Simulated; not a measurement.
# A sum rule for PbI₂

PbI₂ in the trigonal space group P3̄m1, a = 4.555 Å and c = 6.977 Å. The run used PBEsol, from independent transitions between the bands, on a mesh of 9 × 9 × 5 k-points with the bands interpolated in between, with Gaussian lines of 0.17 eV full width. The field points across the optic axis.

By the Kramers–Kronig relation, ε₂ at all energies fixes ε₁ at zero, which with the ions held still is ε∞.

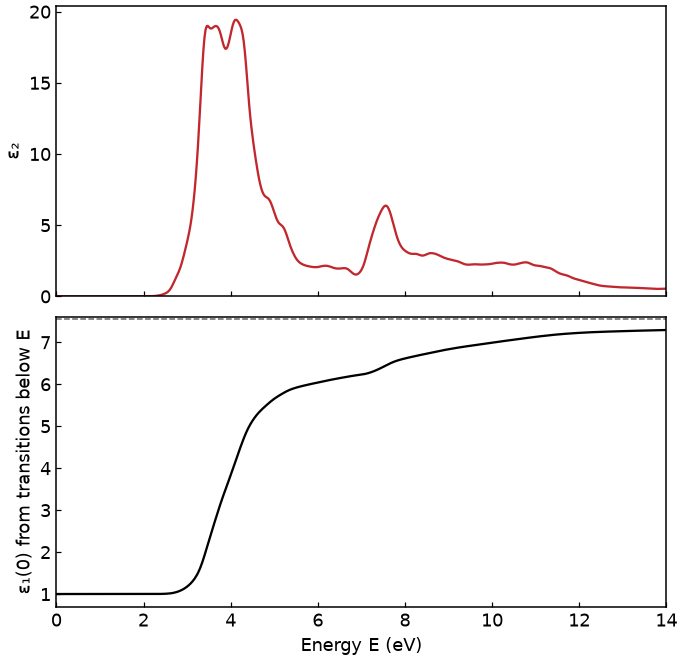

The lower curve adds up the transitions by ε₁(0) = 1 + (2/π) ∫ ε₂(E)/E dE, from zero to the energy on the axis. The dashed line marks where the run's own curve of ε₁ starts, 7.56. Half of what exceeds 1 is reached at 4.1 eV; transitions above 8 eV add 0.95. The integral ends at 7.29, so a small part comes from transitions beyond the plot. Weighted with E instead of 1/E, the same integral counts electrons: up to 14 eV it comes to 16.4 electrons for each PbI₂.

Local fields, left out here, as a rule lower ε∞. Excitons are missing, so measured absorption is stronger near its onset. Two errors of the gap work against each other: PBEsol as a rule makes it too small, and leaving out spin–orbit coupling, which is sizeable for Pb and I, as a rule makes it too large.

Unless a measurement is named, the values are calculated.

The run (SCF, optical response and bands, PBEsol, PbI2, 3 atoms, k-mesh 6×6×4, cutoff 420 eV, dense mesh 9×9×5) took 61 s on 4 threads of Arm Neoverse V1, shared host.
